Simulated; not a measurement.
## Geometry relaxation, with input and output: GaN (part 1 of 4)

GaN (64 atoms in the cell), computed with DFT PBE, scalar-relativistic, plane waves, PAW, no spin polarisation.

The structure derives from a Materials Project entry. It belongs to a series of runs on one base structure; here: the perfect supercell shaken and relaxed.

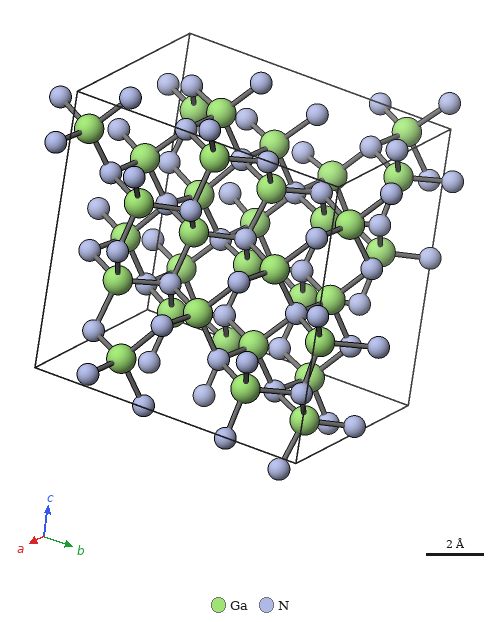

The input geometry (ball-and-stick view of the cell of the calculation, seen slightly off an axis; bonded neighbours outside the cell are drawn too). An atom can appear more than once, as a periodic image. Near neighbours in the periodic cell (some may lie outside the picture): Ga has 4 N at 1.84 to 2.16 Å; N has 4 Ga at 1.84 to 2.16 Å.

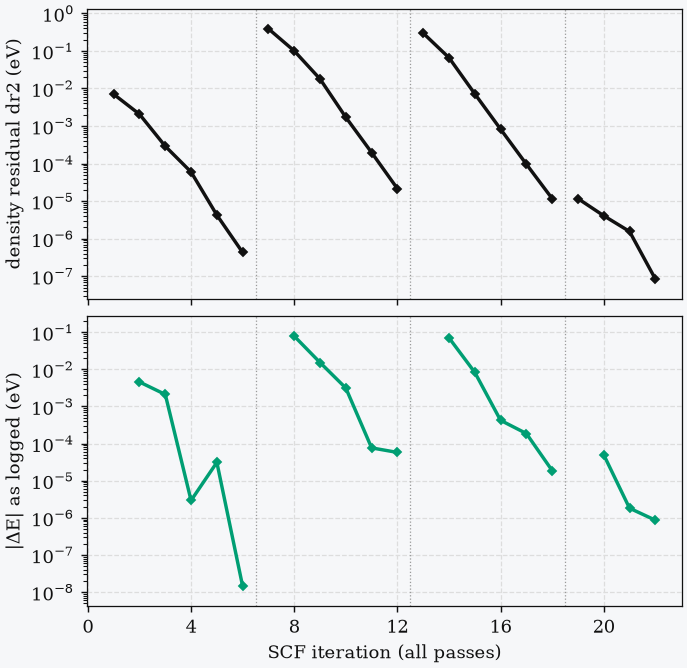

Convergence of the self-consistent field: density residual dr2 and size of the energy change against the SCF iteration. The dotted lines part the SCF passes of the relaxation: geometry steps, rejected trials and re-solves on a re-selected basis. The passes take 6, 6, 6 and 4 iterations.

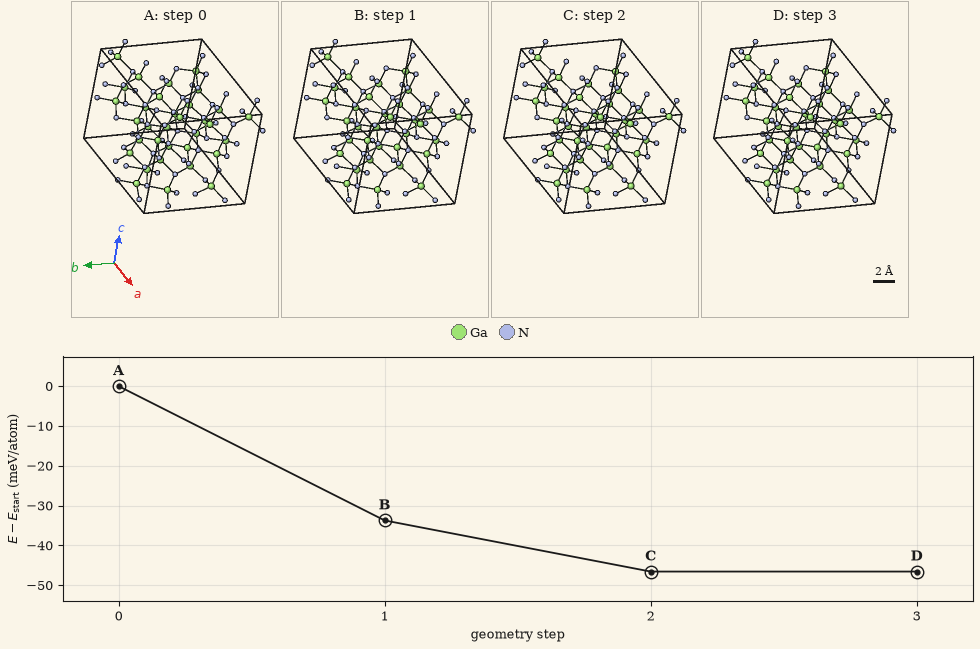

Frames of the relaxation (ball-and-stick view of the cell of the calculation, with bonded neighbours outside it, seen at an oblique angle) above the curves, on which the letters mark them (the first geometry is step 0 here and step 1 in the log).

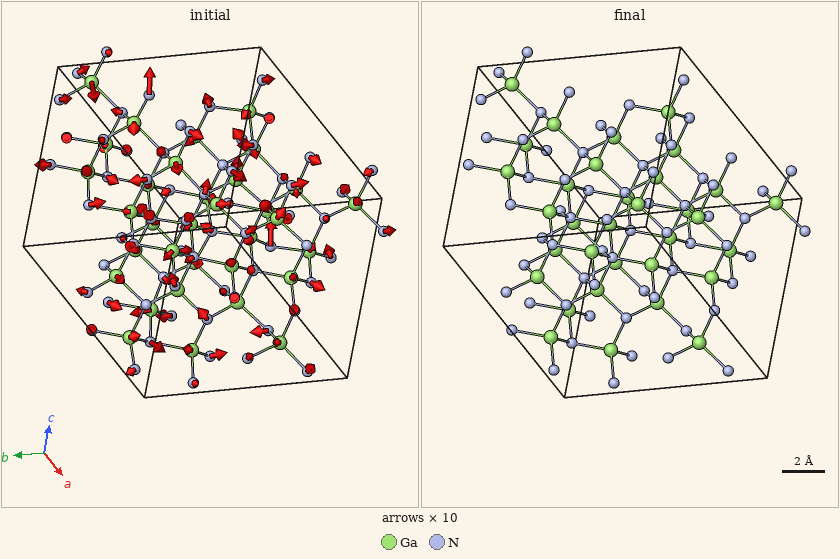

Before (left) and after (right) the relaxation, at one scale (ball-and-stick view of the cell of the calculation, with bonded neighbours outside it, seen at an oblique angle). The red arrows give the displacements, magnified 10 times. The atom that moves furthest is N61 (0.14 Å). Largest moves by element: N 0.14 Å, Ga 0.13 Å. The cell doesn't change. Among the contacts that change: Ga6–N58 2.157 → 1.967 Å, Ga19–N33 2.111 → 1.968 Å, Ga32–N52 2.111 → 1.976 Å, Ga11–N50 2.096 → 1.967 Å. Among the angles that change: N33–Ga17–N61 115.9° → 109.2°, Ga13–N61–Ga14 103.4° → 109.7°, Ga14–N61–Ga17 115.4° → 109.2°. The space group (tolerance 0.01 Å) goes from P1 (No. 1) to P6_3mc (No. 186). Over 3 geometry steps the energy falls by 46.5 meV per atom. Largest force component: 2.4 eV/Å at the start, 0.018 eV/Å at the end. (Atoms are counted from 1 in the order of the input.)

The input that produced these results follows, with the program's output.

Input
```yaml
crystal:
  lattice:
    - [-6.4367142691, -5.5743580741, -5.2431089459]
    - [6.4367142691, 5.5743580741, -5.2431089459]
    - [6.4367142692, -5.574358074, 5.2431089459]
  atoms:
    - { symbol: Ga, position: [0.4030299004, -0.0113257966, 0.9073312843] }
    - { symbol: Ga, position: [0.1754094612, 0.8803292837, 0.5497542592] }
    - { symbol: Ga, position: [0.4144516821, 0.2466257929, 0.1613629027] }
    - { symbol: Ga, position: [0.1711486241, 0.1250900076, 0.8008298497] }
    - { symbol: Ga, position: [0.4222305355, 0.4988290885, 0.4243834749] }
    - { symbol: Ga, position: [0.914851789, -0.0117307078, 0.417590117] }
    - { symbol: Ga, position: [0.1634885056, 0.3687587887, 0.0450596504] }
    - { symbol: Ga, position: [0.672427046, 0.8848184742, 0.0472164467] }
    - { symbol: Ga, position: [0.4216857676, 0.7541026066, 0.672320071] }
    - { symbol: Ga, position: [0.9216462354, 0.2560871139, 0.6673898495] }
    - { symbol: Ga, position: [0.1694316904, 0.6222868919, 0.2941606465] }
    - { symbol: Ga, position: [0.6636792682, 0.1258082238, 0.2894425486] }
    - { symbol: Ga, position: [0.921022386, 0.5047406403, 0.9187952935] }
    - { symbol: Ga, position: [0.6737076507, 0.3785364024, 0.5529394864] }
    - { symbol: Ga, position: [0.9145954446, 0.7434379804, 0.1641379146] }
    - { symbol: Ga, position: [0.668628132, 0.6338489138, 0.7979992968] }
    - { symbol: Ga, position: [0.0883554886, 0.6299687213, 0.7213269341] }
    - { symbol: Ga, position: [0.8322539044, 0.4979772335, 0.3346080218] }
    - { symbol: Ga, position: [0.0691168188, 0.8682418361, 0.9586121836] }
    - { symbol: Ga, position: [0.8267407749, 0.7497772584, 0.5795114696] }
    - { symbol: Ga, position: [0.0871694249, 0.1336786924, 0.2133249231] }
    - { symbol: Ga, position: [0.5866484629, 0.6257186461, 0.2112821952] }
    - { symbol: Ga, position: [0.8304617818, -0.0002561786, 0.8286504605] }
    - { symbol: Ga, position: [0.3301536982, 0.4934363344, 0.8369163019] }
    - { symbol: Ga, position: [0.0734595728, 0.3704486318, 0.4575449976] }
    - { symbol: Ga, position: [0.5902381801, 0.8808112714, 0.4647962318] }
    - { symbol: Ga, position: [0.8323515937, 0.2452909004, 0.0823314163] }
    - { symbol: Ga, position: [0.3260613226, 0.7496812136, 0.0823671055] }
    - { symbol: Ga, position: [0.5820799464, 0.1256321771, 0.713608306] }
    - { symbol: Ga, position: [0.3416901711, 0.0093292664, 0.335692267] }
    - { symbol: Ga, position: [0.582722317, 0.3771106383, 0.9649041658] }
    - { symbol: Ga, position: [0.3360426044, 0.2505687513, 0.5726773278] }
    - { symbol: "N", position: [0.229571054, 0.806293298, 0.9162884747] }
    - { symbol: "N", position: [0.9756716933, 0.6830400689, 0.5411362631] }
    - { symbol: "N", position: [0.2284664964, 0.0672870199, 0.1643076525] }
    - { symbol: "N", position: [0.9751448677, 0.9407105235, 0.789575409] }
    - { symbol: "N", position: [0.2312231749, 0.3140326628, 0.4114039126] }
    - { symbol: "N", position: [0.7270223307, 0.8155865303, 0.4214566439] }
    - { symbol: "N", position: [0.974209914, 0.186322159, 0.0350669838] }
    - { symbol: "N", position: [0.478860024, 0.6876809, 0.0446164996] }
    - { symbol: "N", position: [0.2253745513, 0.5555307528, 0.6625564483] }
    - { symbol: "N", position: [0.7311615912, 0.0657458481, 0.6711944937] }
    - { symbol: "N", position: [0.9845526903, 0.4319224317, 0.2986238834] }
    - { symbol: "N", position: [0.4791365896, 0.9378814737, 0.2935531402] }
    - { symbol: "N", position: [0.7264289126, 0.3124964686, 0.9134347422] }
    - { symbol: "N", position: [0.4875829639, 0.1944670886, 0.552231368] }
    - { symbol: "N", position: [0.7393964026, 0.5639738822, 0.170540052] }
    - { symbol: "N", position: [0.4780130563, 0.4381455291, 0.7951265584] }
    - { symbol: "N", position: [0.3980699795, 0.9455170113, 0.7166906059] }
    - { symbol: "N", position: [0.1475855543, 0.8222110585, 0.3354556618] }
    - { symbol: "N", position: [0.3883021521, 0.1818861861, 0.9542580985] }
    - { symbol: "N", position: [0.1409101983, 0.0502458724, 0.5797119462] }
    - { symbol: "N", position: [0.393263695, 0.4311270947, 0.2103694689] }
    - { symbol: "N", position: [0.8861706671, 0.9387759916, 0.207947426] }
    - { symbol: "N", position: [0.1457229728, 0.3084001024, 0.8268121791] }
    - { symbol: "N", position: [0.6484499874, 0.8098744124, 0.8398273804] }
    - { symbol: "N", position: [0.4062030467, 0.692231394, 0.4649925278] }
    - { symbol: "N", position: [0.8980645778, 0.1969267998, 0.4672809972] }
    - { symbol: "N", position: [0.1359446665, 0.5522430471, 0.0795665708] }
    - { symbol: "N", position: [0.6400430573, 0.0569501881, 0.0779678132] }
    - { symbol: "N", position: [0.9041319304, 0.4412563359, 0.7014265901] }
    - { symbol: "N", position: [0.6514089406, 0.3134274825, 0.3391999488] }
    - { symbol: "N", position: [0.8975419982, 0.6914849796, 0.9628956819] }
    - { symbol: "N", position: [0.6550830694, 0.5624308892, 0.5885638106] }
basis:
  ecutwfc: 420
  xc_grid: 2
kpoints:
  mp_grid: { grid: [2, 2, 2], shift: [0.5, 0.5, 0.5] }
hamiltonian:
  xc: pbe
scf:
  occupations: { method: gaussian, width: 0.02 }
output:
  forces: true
  stress: false
  eigenvalues: true
relax:
  adjacent_minimum: "off"
  f_tol: 0.03
  max_steps: 25
```

Launch command:
```bash
dft run input.yaml --threads 8 --pin off --max-ram 16384MiB --backend cpu --events-out ev --progress --plain --runs-dir out
```

What the program printed
```
Engine: dft, aarch64-unknown-linux-gnu
Pseudopotentials: kind: paw
Pseudopotential: Ga, paw, valence charge 13, recommended cutoff 420 eV (normal), Ga.paw
Pseudopotential: N, paw, valence charge 5, recommended cutoff 420 eV (normal), N.paw
Functional definition: PBE
  parameter kappa = 0.804
  parameter beta = 0.06672455060314922
  exchange = pbe_x(kappa = kappa, mu = beta*pi^2/3)
  correlation = pbe_c(beta = beta)
Crystal: 64 atoms, lattice volume = 752.503 Å³
Basis set: ecut = 420 eV, 14719 PW (Γ), exchange–correlation on 144×144×144 points (8 copies of the dense FFT grid, shifted against one another)
Bands: 352, of which v1, the nominal top of the filled ones, is band 288 counted from 1 (287 counted from 0)
Symmetry: 1 space group operations
Space group: P1 (ITA 1), of the structure as read, at distance tolerance 9.1e-5 Å
k-points: 4 of 8 (time reversal used)
Non-local potential: Ga, projectors of the file, l = 0: 2, l = 1: 2, l = 2: 3, l = 3: 1
Non-local potential: N, projectors of the file, l = 0: 2, l = 1: 2, l = 2: 1
PAW form: soft (Blöchl's): semilocal exchange-correlation on the pseudo side does not see the compensation charge
PAW one-centre angular grid: Ga, 590 points (default); XC on 64 Gauss nodes
PAW one-centre angular grid: N, 110 points (default); XC on 64 Gauss nodes
Initial density: superposition of atomic densities (neutral atoms: chi_scale 0, normalization atom), corrected by the library's trained network
Initial wavefunctions: pseudopotential atomic-orbital guess
Functional: x = pbe(κ = 0.804, μ = 0.2195149727645171), c = pbe(β = 0.06672455060314922)
SCF iter   1: F=—  HF=-133370.415970 eV  |F-HF|=—  |Δ(HF+E_count)|=         —  Δρ=1.05e-3  dr2=7.03e-3  ethr=1.77e-3  ⟨swp⟩=6.0  Hψ=5147  notcnv=0
preconditioner: auto → Resta (q_TF=auto, 2.609 Å⁻¹)  ε∞=4.9  [insulator: Δε(μ)=2.600 eV  Ē_g=16.346 eV  σ=0.020 eV  W_gap=1.00  n_scr=228 (ndim 8)  ℏωp=32.5 eV  f_vac=0.010  D(μ)=0.00/eV (n_scr^D=0)  ε∞_Penn≈4.9]
SCF iter   2: F=—  HF=-133370.420547 eV  |F-HF|=—  |Δ(HF+E_count)|=   4.58e-3  Δρ=5.57e-4  dr2=2.06e-3  ethr=1.22e-6  ⟨swp⟩=2.0  Hψ=2776  notcnv=0  defer=208
SCF iter   3: F=—  HF=-133370.422654 eV  |F-HF|=—  |Δ(HF+E_count)|=   2.11e-3  Δρ=2.16e-4  dr2=2.90e-4  ethr=3.58e-7  ⟨swp⟩=2.0  Hψ=2297  notcnv=0  defer=208
SCF iter   4: F=—  HF=-133370.422656 eV  |F-HF|=—  |Δ(HF+E_count)|=   2.94e-6  Δρ=8.59e-5  dr2=5.97e-5  ethr=5.03e-8  ⟨swp⟩=2.0  Hψ=2331  notcnv=0  defer=208
iter 5 did not close the SCF: its close was put off for the readings that it lacked (scf_convergence_deferred on its scf_iter line)
SCF iter   5: F=-133370.422686 eV  HF=-133370.422688 eV  |F-HF|=1.66e-6  |Δ(HF+E_count)|=   3.12e-5  Δρ=2.80e-5  dr2=4.26e-6  ethr=1.04e-8  ⟨swp⟩=2.0  Hψ=2331  notcnv=0  defer=208
SCF iter   6: F=-133370.422688 eV  HF=-133370.422688 eV  |F-HF|=2.34e-7  |Δ(HF+E_count)|=   1.43e-8  Δρ=9.11e-6  dr2=4.30e-7  ethr=7.39e-10  ⟨swp⟩=6.8  Hψ=6164  notcnv=0
SCF 1 converged in 6 iterations: F = -133370.422688 eV  dr2 = 4.30e-7
  greatest PAW one-centre occupation: 0.995 electrons in one spin orbital (limit 2), on the Ga atom at site 9 (counted from 0), in its partial waves of l = 2
relax step   1: F+E_penalty+E_count = -133370.42268790 eV  Δ(F+E_penalty+E_count) = +0.000e0 eV  max|allowed force component| = 2.378e0 eV/Å  Δτ_max = 0.0000 Å  (6 SCF iters, dr2 threshold 2.25e-5 eV, accepted)
Initial density: handed on by an earlier stage of this run
Initial wavefunctions: those handed on with the density
iter 1 solved again at ethr=6.66e-5 eV; its pass at ethr=3.10e-3 eV (dr2=3.83e-1 eV) is discarded
SCF iter   1: F=—  HF=-133372.677519 eV  |F-HF|=—  |Δ(HF+E_count)|=         —  Δρ=1.05e-2  dr2=3.88e-1  ethr=6.66e-5  ⟨swp⟩=2.0  Hψ=4076  notcnv=0  defer=227
preconditioner: auto → Resta (q_TF=auto, 2.609 Å⁻¹)  ε∞=4.9  [insulator: Δε(μ)=2.693 eV  Ē_g=16.384 eV  σ=0.020 eV  W_gap=1.00  n_scr=228 (ndim 8)  ℏωp=32.5 eV  f_vac=0.011  D(μ)=0.00/eV (n_scr^D=0)  ε∞_Penn≈4.9]
SCF iter   2: F=—  HF=-133372.598931 eV  |F-HF|=—  |Δ(HF+E_count)|=   7.86e-2  Δρ=5.17e-3  dr2=1.00e-1  ethr=6.66e-5  ⟨swp⟩=2.0  Hψ=1443  notcnv=0  defer=227
SCF iter   3: F=—  HF=-133372.583603 eV  |F-HF|=—  |Δ(HF+E_count)|=   1.53e-2  Δρ=1.61e-3  dr2=1.79e-2  ethr=1.74e-5  ⟨swp⟩=2.2  Hψ=2235  notcnv=0  defer=227
SCF iter   4: F=—  HF=-133372.580459 eV  |F-HF|=—  |Δ(HF+E_count)|=   3.14e-3  Δρ=4.15e-4  dr2=1.71e-3  ethr=3.11e-6  ⟨swp⟩=2.0  Hψ=2472  notcnv=0  defer=227
SCF iter   5: F=—  HF=-133372.580382 eV  |F-HF|=—  |Δ(HF+E_count)|=   7.67e-5  Δρ=1.58e-4  dr2=1.97e-4  ethr=2.98e-7  ⟨swp⟩=2.0  Hψ=2315  notcnv=0  defer=227
SCF iter   6: F=-133372.580331 eV  HF=-133372.580324 eV  |F-HF|=6.85e-6  |Δ(HF+E_count)|=   5.79e-5  Δρ=5.33e-5  dr2=2.15e-5  ethr=1.74e-8  ⟨swp⟩=9.0  Hψ=6620  notcnv=0
SCF 2 converged in 6 iterations: F = -133372.580331 eV  dr2 = 2.15e-5
  greatest PAW one-centre occupation: 0.995 electrons in one spin orbital (limit 2), on the Ga atom at site 24 (counted from 0), in its partial waves of l = 2
relax step   2: F+E_penalty+E_count = -133372.58033099 eV  Δ(F+E_penalty+E_count) = -2.158e0 eV  max|allowed force component| = 1.383e0 eV/Å  Δτ_max = 0.1064 Å  (6 SCF iters, dr2 threshold 1.00e-4 eV, accepted)
SCF iter   1: F=—  HF=-133373.481093 eV  |F-HF|=—  |Δ(HF+E_count)|=         —  Δρ=8.99e-3  dr2=2.97e-1  ethr=3.95e-4  ⟨swp⟩=4.0  Hψ=3288  notcnv=0  defer=227
preconditioner: auto → Resta (q_TF=auto, 2.609 Å⁻¹)  ε∞=4.9  [insulator: Δε(μ)=2.717 eV  Ē_g=16.390 eV  σ=0.020 eV  W_gap=1.00  n_scr=228 (ndim 8)  ℏωp=32.5 eV  f_vac=0.011  D(μ)=0.00/eV (n_scr^D=0)  ε∞_Penn≈4.9]
SCF iter   2: F=—  HF=-133373.410412 eV  |F-HF|=—  |Δ(HF+E_count)|=   7.07e-2  Δρ=4.27e-3  dr2=6.59e-2  ethr=5.16e-5  ⟨swp⟩=3.0  Hψ=2673  notcnv=0  defer=227
SCF iter   3: F=—  HF=-133373.402095 eV  |F-HF|=—  |Δ(HF+E_count)|=   8.32e-3  Δρ=1.04e-3  dr2=7.20e-3  ethr=1.14e-5  ⟨swp⟩=2.0  Hψ=2323  notcnv=0  defer=227
SCF iter   4: F=—  HF=-133373.401672 eV  |F-HF|=—  |Δ(HF+E_count)|=   4.24e-4  Δρ=3.21e-4  dr2=8.26e-4  ethr=1.25e-6  ⟨swp⟩=2.0  Hψ=2333  notcnv=0  defer=227
SCF iter   5: F=—  HF=-133373.401859 eV  |F-HF|=—  |Δ(HF+E_count)|=   1.87e-4  Δρ=1.08e-4  dr2=9.64e-5  ethr=1.43e-7  ⟨swp⟩=2.2  Hψ=2145  notcnv=0  defer=227
SCF iter   6: F=-133373.401839 eV  HF=-133373.401840 eV  |F-HF|=1.20e-6  |Δ(HF+E_count)|=   1.88e-5  Δρ=3.83e-5  dr2=1.17e-5  ethr=1.67e-8  ⟨swp⟩=11.2  Hψ=6349  notcnv=0
SCF 3 converged in 6 iterations: F = -133373.401839 eV  dr2 = 1.17e-5
  greatest PAW one-centre occupation: 0.995 electrons in one spin orbital (limit 2), on the Ga atom at site 0 (counted from 0), in its partial waves of l = 2
relax step   3: F+E_penalty+E_count = -133373.40183902 eV  Δ(F+E_penalty+E_count) = -8.215e-1 eV  max|allowed force component| = 1.831e-2 eV/Å  Δτ_max = 0.0802 Å  (6 SCF iters, dr2 threshold 1.00e-4 eV, accepted)
iter 1 solved again at ethr=2.04e-9 eV; its pass at ethr=3.10e-3 eV (dr2=1.17e-5 eV) is discarded
SCF iter   1: F=—  HF=-133373.401892 eV  |F-HF|=—  |Δ(HF+E_count)|=         —  Δρ=3.83e-5  dr2=1.17e-5  ethr=2.04e-9  ⟨swp⟩=1.0  Hψ=3272  notcnv=0
preconditioner: auto → Resta (q_TF=auto, 2.609 Å⁻¹)  ε∞=4.9  [insulator: Δε(μ)=2.717 eV  Ē_g=16.377 eV  σ=0.020 eV  W_gap=1.00  n_scr=228 (ndim 8)  ℏωp=32.5 eV  f_vac=0.011  D(μ)=0.00/eV (n_scr^D=0)  ε∞_Penn≈4.9]
SCF iter   2: F=—  HF=-133373.401842 eV  |F-HF|=—  |Δ(HF+E_count)|=   5.00e-5  Δρ=2.05e-5  dr2=4.09e-6  ethr=2.04e-9  ⟨swp⟩=2.0  Hψ=2291  notcnv=0
SCF iter   3: F=—  HF=-133373.401844 eV  |F-HF|=—  |Δ(HF+E_count)|=   1.82e-6  Δρ=1.25e-5  dr2=1.56e-6  ethr=7.10e-10  ⟨swp⟩=2.0  Hψ=2333  notcnv=0
SCF iter   4: F=-133373.401844 eV  HF=-133373.401844 eV  |F-HF|=3.39e-8  |Δ(HF+E_count)|=   8.65e-7  Δρ=3.27e-6  dr2=8.48e-8  ethr=1.74e-11  ⟨swp⟩=3.2  Hψ=5576  notcnv=0
SCF 4 converged in 4 iterations: F = -133373.401844 eV  dr2 = 8.48e-8
  greatest PAW one-centre occupation: 0.995 electrons in one spin orbital (limit 2), on the Ga atom at site 15 (counted from 0), in its partial waves of l = 2
relax step   4: F+E_penalty+E_count = -133373.40184441 eV  Δ(F+E_penalty+E_count) = -5.392e-6 eV  max|allowed force component| = 1.810e-2 eV/Å  Δτ_max = 0.0000 Å  (4 SCF iters, accepted)
SCF converged after 4 iterations
Free energy (F): -133373.401844 eV
Harris-Foulkes:  -133373.401844 eV  (|F-HF|=3.39e-8)
Internal energy: -133373.401844 eV  (E = F + TS)
E sigma→0 (E₀):  -133373.401844 eV
Fermi energy:    10.496468 eV
--- Per-component energies (eV) ---
  E_band       = -385.440963
  E_kinetic    = 7874.993448
  E_local      = -63194.039740  (includes V_loc(G=0)·N_el)
  E_nonlocal   = 15178.649231
  E_hartree    = 29018.184606
  E_xc         = -4108.904223
  E_vxc        = -4275.676812  (∫ρ·V_xc dr)
  E_paw        = -67855.158145  (= ΣΔE_a)
  E_vpaw       = -14005.730521  (= ΣTr[D̂ρ^β])
  E_aug_tail   = 0.002514  (compensation charges beyond the density's cutoff)
  E_ewald      = -50287.129536
  E_smearing   = -0.000000  (= −TS)
  E_closure    = -0.000000  (closes the sum)
  Σ components = -133373.401844   (vs F -133373.401844, Δ=0.00e0)
```

The PBE relaxation behind this (64 atoms in its input) needed 2.1 min of wall time on 8 threads of Arm Neoverse V2, with a peak memory of 5 GiB. The host was shared, and the program was a development build.
